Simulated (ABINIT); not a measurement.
# CaF2 (Fluorite): G0W0 with ABINIT, start to end, part 2 of 2

How does a plane-wave GW calculation on CaF2 (Fluorite) run from the first input to the gap?

ABINIT 10.8.3; PBE and many-body steps on it, plane waves. Known limits of the many-body steps: not at the basis limit.

So far. Step 2 (Ground state): The gap is indirect, with the least direct gap 0.25 eV higher. Step 3 (Bands along the symmetry lines): The gap is 7.332 eV, as in the run before at this level.

**4. Empty states on the mesh, 6×6×6 mesh, 98 bands**

Level of this step: DFT, PBE, plane waves, norm-conserving pseudopotentials (ABINIT).

The sums over transitions need many empty states on a uniform mesh; this step solves for them.

run.abi

```
acell 3*1.0 Angstrom
rprim 
  0.000000000000 2.731000000000 2.731000000000
  2.731000000000 0.000000000000 2.731000000000
  2.731000000000 2.731000000000 -0.000000000000
ntypat 2
znucl 20 9
natom 3
typat 1 2 2
xred 
  0.000000000000 0.000000000000 0.000000000000
  0.250000000000 0.250000000000 0.250000000000
  0.750000000000 0.750000000000 0.750000000000
pp_dirpath "pseudos"
pseudos "Ca.upf, F.upf"
ecut 36
ngkpt 6 6 6
nshiftk 1
shiftk 0 0 0
kptopt 1
chksymbreak 0
irdden 1
istwfk *1
nband 98
prtvol 0
optdriver 6
gwr_task "HDIAGO"
paral_kgb 0
occopt 1
indata_prefix "in"
outdata_prefix "out"
tmpdata_prefix "tmp"
```

Launch:

```sh
$ OMP_NUM_THREADS=1 mpirun -n 4 abinit run.abi > log
```

Numbers of over 12 decimals in the logs are rounded to 6 here.

Log:

```text
[banner, memory and clock lines left out]
.Version 10.8.3 of ABINIT. v10.8.2 released Aug 2026.

 Symmetries : space group Fm -3 m (#225); Bravais cF (face-center cubic)
[... echo of the input left out ...]
== DATASET  1 ==================================================================
-   mpi_nproc: 4, omp_nthreads: 1 (-1 if OMP is not activated)

--- !DatasetInfo
iteration_state: {dtset: 1, }
dimensions: {natom: 3, nkpt: 16, mband: 98, nsppol: 1, nspinor: 1, nspden: 1, mpw: 2874, }
cutoff_energies: {ecut:  36.0, pawecutdg:  -1.0, }
electrons: {nelect:   2.40000000E+01, charge:   0.00000000E+00, occopt:   1.00000000E+00, tsmear:   1.00000000E-02, }

.Using double precision arithmetic; gwpc =  8

- Reading GS density from: in_DEN

--- Pseudopotential description ------------------------------------------------
- Ca Generated using ONCVPSP code by D. R. Hamann
- 20.00000  10.00000  171031                  znucl, zion, pspdat
12 -101130 2 -1 1766                          pspcod,pspxc,lmax,lloc,mmax
     nproj     2     2     2
  pspatm : epsatm=   12.33471919
         --- l  ekb(1:nproj) -->
             0   10.063789    0.972391
             1    3.049878    0.471799
             2   -3.406671   -1.078890
 pspatm: atomic psp has been read  and splines computed

- F Generated using ONCVPSP code by D. R. Hamann
-  9.00000   7.00000  171031                  znucl, zion, pspdat
12 -101130 2 -1 832                           pspcod,pspxc,lmax,lloc,mmax
     nproj     2     2     1
  pspatm : epsatm=    4.87625608
         --- l  ekb(1:nproj) -->
             0    6.519403    1.070094
             1   -3.955629   -1.291931
             2   -2.441503
 pspatm: atomic psp has been read  and splines computed

   5.30093553E+02                                ecore*ucvol(ha*bohr**3)

 Total charge density [el/Bohr^3]
)     Maximum=    1.4530E+00  at reduced coord.    0.7500    0.7750    0.8000
)     Minimum=    9.0567E-04  at reduced coord.    0.5000    0.5000    0.5000
   Integrated=    2.4000E+01

 === KS gaps after direct diagonalization ===
 Indirect band gap semiconductor
 Fundamental gap:     7.332 (eV)
   VBM:     1.210 (eV) at k: [ 5.0000E-01,  5.0000E-01,  0.0000E+00]
   CBM:     8.542 (eV) at k: [ 0.0000E+00,  0.0000E+00,  0.0000E+00]
 Direct gap:         7.585 (eV) at k: [ 0.0000E+00,  0.0000E+00,  0.0000E+00]

== END DATASET(S) ==============================================================

 -outvars: echo values of variables after computation  --------
           etotal      0.0000000000E+00
            nband          98
             nkpt          16
          spgroup         225
 [... the other variables as echoed above ...]

 Calculation completed.
```

Run time: 61 s. Hardware: 4 MPI ranks of Arm Neoverse V2, shared host; peak memory 2 GiB; 4.1 min of CPU time.

This step gave:

| Item | Value |
| --- | --- |
| gap | 7.332 eV |
| k of the valence top | 0.5, 0.5, 0 |
| k of the conduction bottom | 0, 0, 0 |
| least direct gap | 7.585 eV |
| k points computed | 16 |
| lowest point of the top converged band, above the valence top | 82.1210 eV |

On this mesh the gap is 7.332 eV.

**5. Screening, 6×6×6 mesh, 90 bands, screening to 149.7 eV**

The RPA dielectric matrix is built and inverted for each q.

This step: RPA screening on PBE, plane waves, norm-conserving pseudopotentials.

run.abi: that of step 4 with these lines changed.

```diff
@@ -21,10 +21,11 @@
 chksymbreak 0
-irdden 1
 istwfk *1
-nband 98
-prtvol 0
-optdriver 6
-gwr_task "HDIAGO"
-paral_kgb 0
 occopt 1
+irdwfk 1
+optdriver 3
+nband 90
+ecuteps 5.5
+inclvkb 2
+awtr 1
+symchi 1
 indata_prefix "in"
```

Log:

```text
.Version 10.8.3 of ABINIT. v10.8.2 released Aug 2026.

 Symmetries : space group Fm -3 m (#225); Bravais cF (face-center cubic)
[... echo of the input left out ...]
== DATASET  1 ==================================================================
-   mpi_nproc: 4, omp_nthreads: 1 (-1 if OMP is not activated)

--- !DatasetInfo
iteration_state: {dtset: 1, }
dimensions: {natom: 3, nkpt: 16, mband: 90, nsppol: 1, nspinor: 1, nspden: 1, mpw: 2874, }
cutoff_energies: {ecut:  36.0, pawecutdg:  -1.0, }
electrons: {nelect:   2.40000000E+01, charge:   0.00000000E+00, occopt:   1.00000000E+00, tsmear:   1.00000000E-02, }

 SCREENING: Calculation of the susceptibility and dielectric matrices

 Based on a program developped by R.W. Godby, V. Olevano, G. Onida, and L. Reining.
 Incorporated in ABINIT by V. Olevano, G.-M. Rignanese, and M. Torrent.
.Using double precision arithmetic ; gwpc =  8

[... cell and pseudopotentials left out ...]
--------------------------------------------------------------------------------

 ==== K-mesh for the wavefunctions ====
 Number of points in the irreducible wedge :    16
[... list of points left out ...]
 Together with 48 symmetry operations and time-reversal symmetry
 yields   216 points in the full Brillouin Zone.

 ==== Q-mesh for the screening function ====
 Number of points in the irreducible wedge :    16
[... list of points left out ...]
 Together with 48 symmetry operations and time-reversal symmetry
 yields   216 points in the full Brillouin Zone.

 setmesh: FFT mesh size selected  =    27x   27x   27
          total number of points  =        19683

 vcoul_init : cutoff-mode = AUXILIARY_FUNCTION
 q-points for optical limit:   1
     1)      0.000010    0.000020    0.000030

- screening: taking advantage of time-reversal symmetry
- Maximum band index for partially occupied states nbvw = 12
- Remaining bands to be divided among processors   nbcw = 78
- Number of bands treated by each node ~19

 Number of electrons calculated from density =   24.0000; Expected =   24.0000
 average of density, n =  0.087301
 r_s =    1.3984
 omega_plasma =   28.5013 [eV]

 calculating chi0 at frequencies [eV] :
  1    0.000000E+00    0.000000E+00
  2    0.000000E+00    2.850135E+01

--------------------------------------------------------------------------------
  q-point number  1        q = ( 0.000000, 0.000000, 0.000000) [r.l.u.]
--------------------------------------------------------------------------------
[... chi0 elements left out ...]
 For q-point:  0.000010 0.000020 0.000030
  dielectric constant =   2.1807
  dielectric constant without local fields =   2.3594

  Average fulfillment of the sum rule on Im[epsilon] for q-point    1 :     58.74  [%]
[... wings left out ...]
  q-point number  2        q = ( 0.166667, 0.000000, 0.000000) [r.l.u.]
--------------------------------------------------------------------------------
[... chi0 elements left out ...]
  Average fulfillment of the sum rule on Im[epsilon] for q-point    2 :     73.09  [%]

 [... 14 further q-points ...]
```

It took 96 s on 4 MPI ranks; peak memory 1.1 GiB.

Numbers from this step:

```yaml
eps_infinity_with_local_fields_on_this_mesh_along_the_program_s_q_direction: 2.181
the_same_without_local_fields: 2.359
plasma_frequency: 28.50 eV
plane_waves_in_the_screening_matrix: 169
```

Local fields lower ε∞ by 8 %.

**6. Self-energy, 6×6×6 mesh, 90 bands, screening to 149.7 eV**

The self-energy is evaluated for the states that the input lists, and the levels follow from it, in one-shot runs by the linearised quasiparticle equation.

This step: G0W0 on PBE, plane waves, norm-conserving pseudopotentials.

run.abi: that of step 5 with these lines changed.

```diff
@@ -24,8 +24,17 @@
 irdwfk 1
-optdriver 3
+optdriver 4
 nband 90
+gwcalctyp 0
+ecutsigx 36
+symsigma 1
+nkptgw 2
+kptgw 
+  0.5000000000 0.5000000000 0.0000000000
+  0.0000000000 0.0000000000 0.0000000000
+bdgw 
+  10 14
+  10 15
 ecuteps 5.5
-inclvkb 2
-awtr 1
-symchi 1
+irdscr 1
+ppmodel 1
 indata_prefix "in"
```

Log:

```text
.Version 10.8.3 of ABINIT. v10.8.2 released Aug 2026.

 Symmetries : space group Fm -3 m (#225); Bravais cF (face-center cubic)
[... echo of the input left out ...]
== DATASET  1 ==================================================================
-   mpi_nproc: 4, omp_nthreads: 1 (-1 if OMP is not activated)

--- !DatasetInfo
iteration_state: {dtset: 1, }
dimensions: {natom: 3, nkpt: 16, mband: 90, nsppol: 1, nspinor: 1, nspden: 1, mpw: 2874, }
cutoff_energies: {ecut:  36.0, pawecutdg:  -1.0, }
electrons: {nelect:   2.40000000E+01, charge:   0.00000000E+00, occopt:   1.00000000E+00, tsmear:   1.00000000E-02, }

 SIGMA: Calculation of the GW corrections

 Based on a program developped by R.W. Godby, V. Olevano, G. Onida, and L. Reining.
 Incorporated in ABINIT by V. Olevano, G.-M. Rignanese, and M. Torrent.
.Using double precision arithmetic ; gwpc =  8

[... cell and pseudopotentials left out ...]
--------------------------------------------------------------------------------

 ==== K-mesh for the wavefunctions ====
 Number of points in the irreducible wedge :    16
[... list of points left out ...]
 Together with 48 symmetry operations and time-reversal symmetry
 yields   216 points in the full Brillouin Zone.

 ==== Q-mesh for screening function ====
 Number of points in the irreducible wedge :    16
[... list of points left out ...]
 Together with 48 symmetry operations and time-reversal symmetry
 yields   216 points in the full Brillouin Zone.

 vcoul_init : cutoff-mode = AUXILIARY_FUNCTION
 q-points for optical limit:   1
     1)      0.000010    0.000020    0.000030
 setmesh: FFT mesh size selected  =    40x   40x   40
          total number of points  =        64000

 Number of electrons calculated from density =   24.0000; Expected =   24.0000
 average of density, n =  0.087301
 r_s =    1.3984
 omega_plasma =   28.5013 [eV]

 === KS Band Gaps ===
  >>>> For spin  1
   Minimum direct gap =   7.5850 [eV], located at k-point      :   0.0000  0.0000  0.0000
   Fundamental gap    =   7.3322 [eV], Top of valence bands at :   0.5000  0.5000  0.0000
                                       Bottom of conduction at :   0.0000  0.0000  0.0000
 SIGMA fundamental parameters:
 PLASMON POLE MODEL  1
 number of plane-waves for SigmaX                 2741
 number of plane-waves for SigmaC and W            169
 number of plane-waves for wavefunctions          2741
 number of bands                                    90
 number of independent spin polarizations            1
 number of spinorial components                      1
 number of k-points in IBZ                          16
 number of q-points in IBZ                          16
 number of symmetry operations                      48
 number of k-points in BZ                          216
 number of q-points in BZ                          216
 number of frequencies for dSigma/dE                 9
 frequency step for dSigma/dE [eV]                0.25
 number of omega for Sigma on real axis              0
 max omega for Sigma on real axis  [eV]           0.00
 zcut for avoiding poles [eV]                     0.10

 EPSILON^-1 parameters (SCR file):
 dimension of the eps^-1 matrix on file            169
 dimension of the eps^-1 matrix used               169
 number of plane-waves for wavefunctions          2741
 number of bands                                    90
 number of q-points in IBZ                          16
 number of frequencies                               2
 number of real frequencies                          1
 number of imag frequencies                          1

 matrix elements of self-energy operator (all in [eV])

 Perturbative Calculation

--- !SelfEnergy_ee
iteration_state: {dtset: 1, }
kpoint     : [   0.500,    0.500,    0.000, ]
spin       : 1
KS_gap     :    8.145
QP_gap     :   12.541
Delta_QP_KS:    4.396
data: !SigmaeeData |
     Band     E0 <VxcDFT>   SigX SigC(E0)      Z dSigC/dE  Sig(E)    E-E0       E
       10   0.851 -22.573 -30.137   5.068   0.817  -0.224 -24.613  -2.040  -1.189
       11   0.851 -22.573 -30.137   5.068   0.817  -0.224 -24.613  -2.040  -1.189
       12   1.210 -23.182 -30.767   5.155   0.816  -0.225 -25.166  -1.984  -0.775
       13   9.354 -13.312  -7.386  -3.178   0.878  -0.139 -10.900   2.412  11.766
       14  10.751 -15.901  -8.408  -3.732   0.874  -0.144 -12.614   3.287  14.038

--- !SelfEnergy_ee
iteration_state: {dtset: 1, }
kpoint     : [   0.000,    0.000,    0.000, ]
spin       : 1
KS_gap     :    7.585
QP_gap     :   10.581
Delta_QP_KS:    2.996
data: !SigmaeeData |
     Band     E0 <VxcDFT>   SigX SigC(E0)      Z dSigC/dE  Sig(E)    E-E0       E
       10   0.957 -22.744 -30.353   5.096   0.817  -0.224 -24.797  -2.053  -1.096
       11   0.957 -22.744 -30.353   5.096   0.817  -0.224 -24.797  -2.053  -1.096
       12   0.957 -22.744 -30.353   5.096   0.817  -0.224 -24.797  -2.053  -1.096
       13   8.542  -9.286  -5.120  -3.108   0.891  -0.122  -8.343   0.943   9.485
       14  10.399 -14.763  -7.265  -3.792   0.876  -0.142 -11.517   3.246  13.645
       15  10.399 -14.763  -7.265  -3.792   0.876  -0.142 -11.517   3.246  13.645

== END DATASET(S) ==============================================================
================================================================================

 -outvars: echo values of variables after computation  --------
           etotal      0.0000000000E+00
            nband          90
             nkpt          16
          spgroup         225
 [... the other variables as echoed above ...]

 Calculation completed.
```

The job ended after 9.7 s (4 MPI ranks; peak memory 1 GiB; 38 s of CPU time).

This step gave:

| Property | Result |
| --- | --- |
| G0W0 gap on the points computed | 10.26 eV |
| starting gap on the mesh | 7.332 eV |
| k of the valence top | 0.5, 0.5, 0 |
| k of the conduction bottom | 0, 0, 0 |
| Z at the valence top | 0.816 |
| Z at the conduction bottom | 0.891 |
| least direct G0W0 gap on the computed points | 10.58 eV |

The gap on the mesh goes from 7.33 eV to 10.26 eV, a correction of +2.93 eV.

Limits: finite bands, cutoff and mesh. v1 is the top filled band, c1 the lowest empty one. Levels before and after the correction, in eV, zero at the valence-band top of each column:

```csv
,conduction bottom,valence top
Kohn-Sham,7.33,0.00
G0W0,10.26,0.00
```

```csv
,level,energy (eV)
Kohn-Sham,(0.5 0.5 0) v3-v2,-0.358
Kohn-Sham,(0.5 0.5 0) v1,0.000
Kohn-Sham,(0.5 0.5 0) c1,8.145
Kohn-Sham,(0.5 0.5 0) c2,9.541
Kohn-Sham,Γ v3-v1,-0.253
Kohn-Sham,Γ c1,7.332
Kohn-Sham,Γ c2-c3,9.190
G0W0,(0.5 0.5 0) v3-v2,-0.414
G0W0,(0.5 0.5 0) v1,0.000
G0W0,(0.5 0.5 0) c1,12.541
G0W0,(0.5 0.5 0) c2,14.813
G0W0,Γ v3-v1,-0.321
G0W0,Γ c1,10.260
G0W0,Γ c2-c3,14.420
```

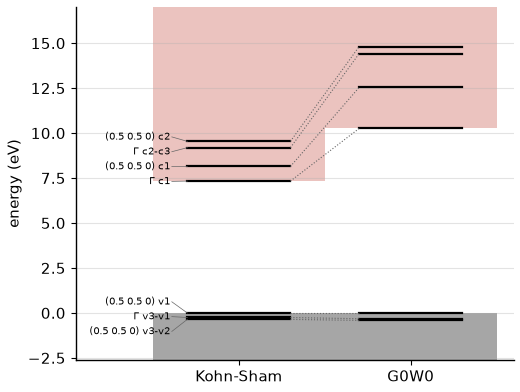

Levels before and after the correction. Shaded: valence and conduction bands.

**7. Where the time went**

Times are wall times on 4 MPI ranks of Arm Neoverse V2, shared host, good to a factor of about two.

```
                          step   time  share  memory (GiB)
                  ground state  7.7 s    4 %          0.29
bands along the symmetry lines   11 s    6 %          0.28
      empty states on the mesh   61 s   33 %           2.0
                     screening   96 s   52 %           1.1
                   self-energy  9.7 s    5 %           1.0
```

**8. Results**

```
PBE gap              : 7.33 eV, indirect
G0W0 gap on the mesh : 10.26 eV
GW settings          : 6×6×6 mesh, 90 bands, screening to 149.7 eV, Godby-Needs plasmon pole
known limits         : not at the basis limit
```

**Reading.** G0W0 moves the gap on the mesh from 7.33 eV to 10.26 eV (+2.93 eV), with Z of 0.82 and 0.89 at the edges. Local fields lower the RPA ε∞ on this mesh from 2.36 to 2.18. Only 2 of the mesh's irreducible points were corrected, so a valley elsewhere could overtake. The dearest step here is «screening». Bands and cutoff are finite, so the gap is not at the basis limit. The miss can reach some tenths of an eV and take either sign; the mesh is an error of its own. In the G0W0 run levels were corrected at 2 k points alone, so a gap called «on the mesh» is the least over those, and an edge elsewhere would be missed.

[Paths, hosts, dates, memory and timing lines, banners, echoed tables and standing remarks are left out of the program output.]

[Logs are printed without paths, hosts, clocks, repeated set-up lines and the standing remarks that a program may print on its own settings, such as how far it seeks lower states.]

[Runs of the session that timed out or met a known fault of the program may be left out.]

[Hosts, paths, dates, database ids (printed as entryN), source tags and the programs' standing remarks are cut or masked in the printed files.]

[G0W0 gaps are taken among the corrected bands and points alone; a level outside them can change the order at an edge.]

[Where the unnamed code stands beside ABINIT at settings called matched, ABINIT's density can come from a denser mesh and the files from another edition; pairs whose starting gaps differed by over 0.03 eV were left out, so agreement reads better than it is.]
